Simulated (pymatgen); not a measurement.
# MgNi₃C: X-ray powder diffraction

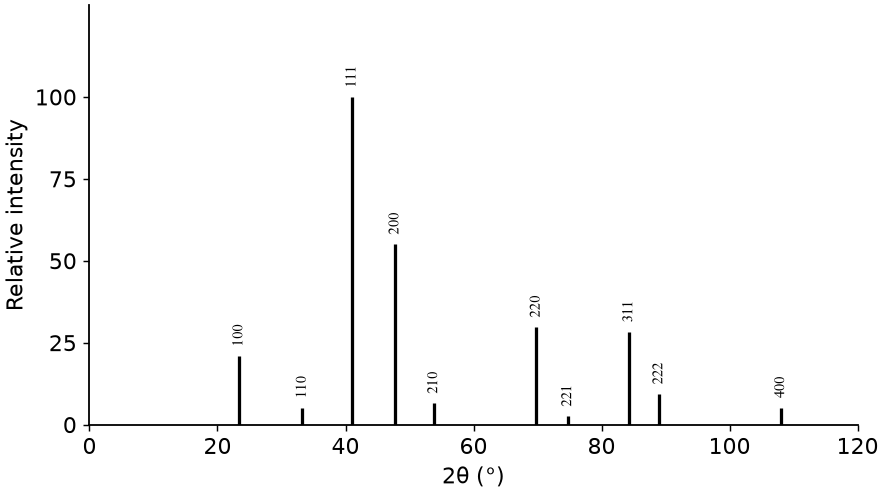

MgNi₃C (space group Pm3̄m, No. 221), a = 3.809 Å. What is shown is a simulation from the crystal structure: Cu Kα₁ radiation (1.5406 Å), from 0° to 120°, kinematic theory, B factors of 0.5 to 0.8 Å². Lines under 2 % of the strongest are left out.

(111) dominates at 2θ = 41.01° (d = 2.199 Å). The next strongest, (200) at 47.72°, reaches 55 % of it. The first line, (100) at 23.34°, comes from the widest-spaced planes that reflect noticeably, 3.809 Å apart. In a cubic cell a = d√(h² + k² + l²); (311) at 84.25° has d = 1.1484 Å and so gives a = 1.1484 × √11 = 3.809 Å.

The nine strongest lines:

| 2θ (°) | d (Å) | hkl | planes | relative intensity |
| --- | --- | --- | --- | --- |
| 23.34 | 3.809 | 100 | 6 | 21 |
| 33.24 | 2.693 | 110 | 12 | 5 |
| 41.01 | 2.199 | 111 | 8 | 100 |
| 47.72 | 1.905 | 200 | 6 | 55 |
| 53.77 | 1.703 | 210 | 24 | 7 |
| 69.78 | 1.347 | 220 | 12 | 30 |
| 84.25 | 1.148 | 311 | 24 | 28 |
| 88.94 | 1.099 | 222 | 8 | 9 |
| 107.98 | 0.952 | 400 | 6 | 5 |

Cost of the run (pymatgen, X-ray powder pattern, MgNi3C): 2.2 s of wall time on 1 thread of Arm Neoverse N1, shared host.
